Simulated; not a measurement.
# Single-point calculation of InHg

System: InHg (R-3m, 2 atoms in the cell).
Method: DFT, LDA, all-electron LAPW, scalar-relativistic, no spin polarisation.

The structure derives from an entry of the Crystallography Open Database. It belongs to a series of runs on one base structure; here: ground state by LAPW. Figures and captions count atoms from 1; the log counts them from 0 in places.

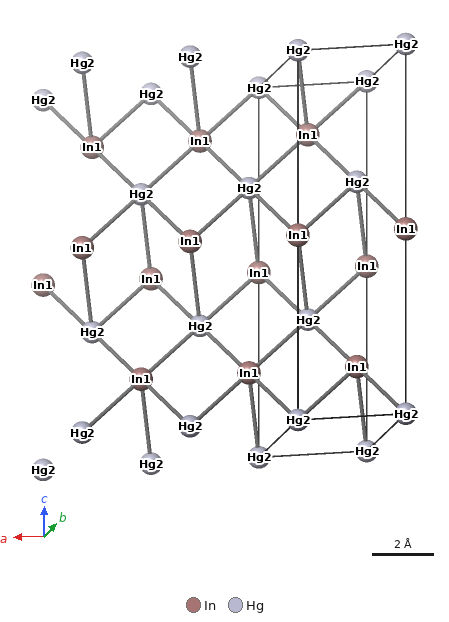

Fig. 1: The input geometry (ball-and-stick view of the cell 3 times as large as that of the calculation, set on its symmetry axes, repeated 3 × 1 × 1, seen at an oblique angle; atoms are numbered from 1 in the order of the input). An atom can appear more than once, as a periodic image. Near neighbours in the periodic cell (some may lie outside the picture): In has 6 Hg at 3.01 Å; Hg has 6 In at 3.01 Å.

**The input**
```yaml
crystal:
  lattice:
    - [1.796, 1.0369210835, 4.3573333333]
    - [-1.796, 1.0369210835, 4.3573333333]
    - [0.0, -2.0738421669, 4.3573333333]
  atoms:
    - { symbol: In, position: [0.5, 0.5, 0.5] }
    - { symbol: Hg, position: [0.0, 0.0, 0.0] }
kpoints:
  mp_grid: { grid: [8, 8, 8] }
scf:
  occupations: { method: fermi_dirac, width: 0.0816 }
hamiltonian:
  xc: lda
  pseudopotentials: { kind: all_electron, lapw: { basis_error: 0.001 } }
output:
  forces: true
  stress: true
  eigenvalues: true
```

Launched with:
```bash
dft run input.yaml --threads 1 --pin off --max-ram 2560MiB --backend cpu --events-out ev --progress --plain --runs-dir out
```

**The program's output**
```
LAPW: plane waves up to 7.628 Å⁻¹, error target 1.0e-3 eV per atom; small_component_spin mean_spin; In in spheres of 1.493 Å, 21 of its electrons in bands, Dirac shells []; Hg in spheres of 1.515 Å, 34 of its electrons in bands, Dirac shells [] (how accurate: hamiltonian.pseudopotentials.lapw.basis_error, Limitations)
Engine: dft, aarch64-unknown-linux-gnu
Pseudopotentials: kind: all_electron
Pseudopotential: In, LAPW, valence charge 21, lapw/all_electron/scalar/gaussian/In, Koelling and Harmon's equation, gaussian nucleus
Pseudopotential: Hg, LAPW, valence charge 34, lapw/all_electron/scalar/gaussian/Hg, Koelling and Harmon's equation, gaussian nucleus
Functional definition: SPW92
  exchange = slater_x
  correlation = pw_c
Crystal: 2 atoms, lattice volume = 48.688 Å³
Basis set: ecut = 221.6808571138318 eV, 383 PW (Γ), FFT grids on a1−a3, a2−a3, a3, exchange–correlation at level 2
Bands: 33, of which v1, the nominal top of the filled ones, is band 28 counted from 1 (27 counted from 0)
Symmetry: 12 space group operations
Space group: R-3m (ITA 166), of the structure as read, at distance tolerance 3.7e-5 Å
k-points: 65 of 512
Non-local potential: In, projectors of the file, none
Non-local potential: Hg, projectors of the file, none
Initial density: superposition of atomic densities (chi_scale 0.1, normalization cell, long waves kept (reshape's long-wave potential 0.00 eV rms))
Initial wavefunctions: plane waves of lowest kinetic energy (no species holds an atomic orbital)
Functional: x = slater, c = lda
iter 1 solved again at ethr=1.96e-4 eV; its pass at ethr=1.00e-1 eV (dr2=1.08e-1 eV) is discarded
SCF iter   1: F=—  HF=-693444.747246 eV  |F-HF|=—  |Δ(HF+E_count)|=         —  Δρ=1.27e-2  dr2=1.08e-1  ethr=1.96e-4  ⟨swp⟩=3.1  Hψ=13622  notcnv=0
preconditioner: auto → LDOS  [metal: Δε(μ)=0.059 eV  Ē_g=14.861 eV  σ=0.082 eV  W_gap=0.17  n_scr=14 (ndim 8)  ℏωp=26.6 eV  f_vac=0.025  D(μ)=0.71/eV (n_scr^D=2)  β→1.0]
iter 2 solved again at ethr=1.17e-5 eV; its pass at ethr=1.96e-4 eV (dr2=6.44e-3 eV) is discarded
SCF iter   2: F=—  HF=-693444.762109 eV  |F-HF|=—  |Δ(HF+E_count)|=   1.49e-2  Δρ=2.92e-3  dr2=6.44e-3  ethr=1.17e-5  ⟨swp⟩=2.0  Hψ=11381  notcnv=0
SCF iter   3: F=—  HF=-693444.561425 eV  |F-HF|=—  |Δ(HF+E_count)|=   2.01e-1  Δρ=1.68e-3  dr2=1.20e-3  ethr=1.17e-5  ⟨swp⟩=3.0  Hψ=6910  notcnv=0
SCF iter   4: F=—  HF=-693444.558765 eV  |F-HF|=—  |Δ(HF+E_count)|=   2.66e-3  Δρ=5.82e-4  dr2=1.43e-4  ethr=2.17e-6  ⟨swp⟩=2.0  Hψ=6159  notcnv=0
SCF iter   5: F=—  HF=-693444.558658 eV  |F-HF|=—  |Δ(HF+E_count)|=   1.07e-4  Δρ=1.63e-4  dr2=1.03e-5  ethr=2.60e-7  ⟨swp⟩=2.0  Hψ=6159  notcnv=0
SCF iter   6: F=—  HF=-693444.558665 eV  |F-HF|=—  |Δ(HF+E_count)|=   7.16e-6  Δρ=2.08e-5  dr2=1.91e-7  ethr=1.88e-8  ⟨swp⟩=2.4  Hψ=6185  notcnv=0
SCF iter   7: F=-693444.558664 eV  HF=-693444.558664 eV  |F-HF|=1.53e-8  |Δ(HF+E_count)|=   1.19e-6  Δρ=8.74e-6  dr2=3.08e-8  ethr=3.48e-10  ⟨swp⟩=2.9  Hψ=6262  notcnv=0
SCF 1 converged in 7 iterations: F = -693444.558664 eV  dr2 = 3.08e-8
```

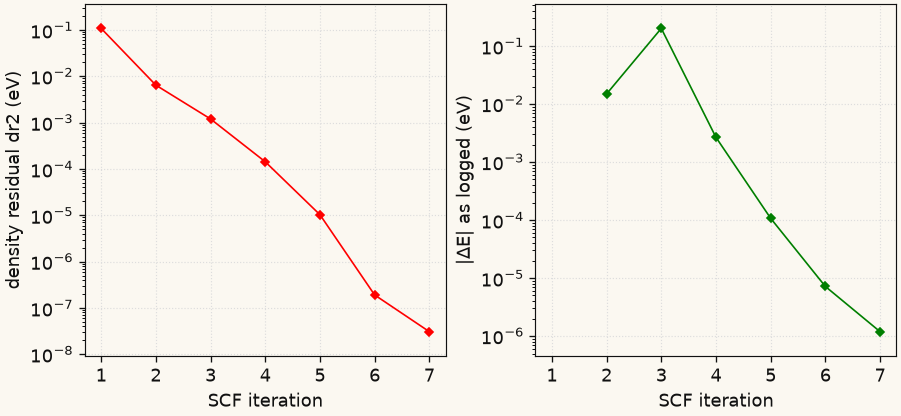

Fig. 2: Convergence of the self-consistent field: density residual dr2 and size of the energy change against the SCF iteration. The residual falls at every step.

```
SCF converged after 7 iterations
Free energy (F): -693444.558664 eV
Harris-Foulkes:  -693444.558664 eV  (|F-HF|=1.53e-8)
Internal energy: -693444.542631 eV  (E = F + TS)
E sigma→0 (E₀):  -693444.550648 eV
Entropy (-TS):   -0.016033 eV (-8.016 meV/atom)
Fermi energy:    15.797219 eV
--- Per-component energies (eV) ---
  E_band       = -1961.097817
  E_kinetic    = 778020.934183
  E_xc         = -14052.803970
  E_electrostatic = -1457412.672844  (all electrons and nuclei)
  E_smearing   = -0.016033  (= −TS)
  E_closure    = 0.000000  (closes the sum)
  E_atoms      = -693440.280947  (free atoms, spherical and without spin; not in F)
  Σ components = -693444.558664   (vs F -693444.558664, Δ=0.00e0)
  Basis errors (estimates in eV, not in F): energy 3.0e-4 per atom: plane waves 2.8e-4 (1.5e-4 summed), levels above the bands 1.4e-45, relativity 8.4e-9, radial functions 1.8e-5, core shells 6.2e-7; eigenvalues (radial functions only) 2.3e-6; not estimated: angular momenta, meshes, grids; target (lapw.basis_error) 1.0e-3; muffin-tin radii In 1.493 Å, Hg 1.515 Å
--- Forces (eV/Å), atoms counted from 1 ---
  atom   1  In    -0.00000000     0.00000000     0.00000000
  atom   2  Hg     0.00000000     0.00000000    -0.00000000
  max |Σ_I F_I| component: 7.56e-31 eV/Å
--- Stress (GPa, compression-positive) ---
       -0.805417       0.000000       0.000000
        0.000000      -0.805417      -0.000000
        0.000000      -0.000000      -3.580167
  P = ⅓ Tr σ = -1.7303 GPa (-17.303 kbar)
--- Band table (eV; the first three rows and the last of 65) ---
  k-point 0: bands = ["-99.5854", "-99.3229", "-77.6423", "-77.6423", "-77.6405", "-77.6390", "-77.6383", "-77.6383", "-77.6348", "-57.9211", "-57.9211", "-57.9055", "-47.9174", "-47.8602", "-47.8602", "1.2250", "1.2437", "1.2437", "1.3292", "1.3292", "6.0699", "8.3212", "8.6647", "8.6647", "8.8685", "8.8685", "14.8259", "16.3512", "22.0873", "22.0873", "25.3332", "26.0773", "26.2229"]
  k-point 1: bands = ["-99.5853", "-99.3229", "-77.6423", "-77.6423", "-77.6405", "-77.6390", "-77.6383", "-77.6383", "-77.6348", "-57.9214", "-57.9212", "-57.9055", "-47.9173", "-47.8610", "-47.8604", "1.2315", "1.2512", "1.2671", "1.3185", "1.3324", "6.3442", "8.3825", "8.6257", "8.7343", "8.7634", "8.8317", "14.8720", "16.7779", "20.3777", "21.8161", "24.4067", "24.7123", "25.3406"]
  k-point 2: bands = ["-99.5853", "-99.3229", "-77.6423", "-77.6423", "-77.6405", "-77.6390", "-77.6383", "-77.6383", "-77.6348", "-57.9220", "-57.9213", "-57.9054", "-47.9171", "-47.8630", "-47.8610", "1.2145", "1.2878", "1.3055", "1.3065", "1.3581", "7.1178", "8.3509", "8.5559", "8.7293", "8.7584", "8.9222", "14.7601", "17.3095", "18.5566", "21.3343", "21.8512", "23.7942", "23.8035"]
  k-point 64: bands = ["-99.5853", "-99.3229", "-77.6423", "-77.6423", "-77.6405", "-77.6390", "-77.6383", "-77.6383", "-77.6348", "-57.9211", "-57.9211", "-57.9055", "-47.9175", "-47.8602", "-47.8602", "1.2576", "1.2633", "1.2633", "1.3551", "1.3551", "7.9976", "8.2941", "8.5632", "8.5632", "8.8043", "8.8043", "8.9462", "23.3077", "23.3077", "24.1938", "24.1938", "25.0388", "25.0662"]
```

**Results in brief**

- outcome: converged
- space group (tolerance 0.01 Å): R-3m (166)
- electrons in bands (core shells apart): 55
- free energy: −693444.5587 eV
- Fermi energy: 15.797 eV
- pressure: −1.73 GPa
- largest force (length of the vector): under 0.001 eV/Å
- hardware: 1 thread of Arm Neoverse V1, 24 GiB of memory available, shared host
- wall time: 23 s
- peak memory: 0.41 GiB

Spin–orbit coupling is left out, which matters for Hg.
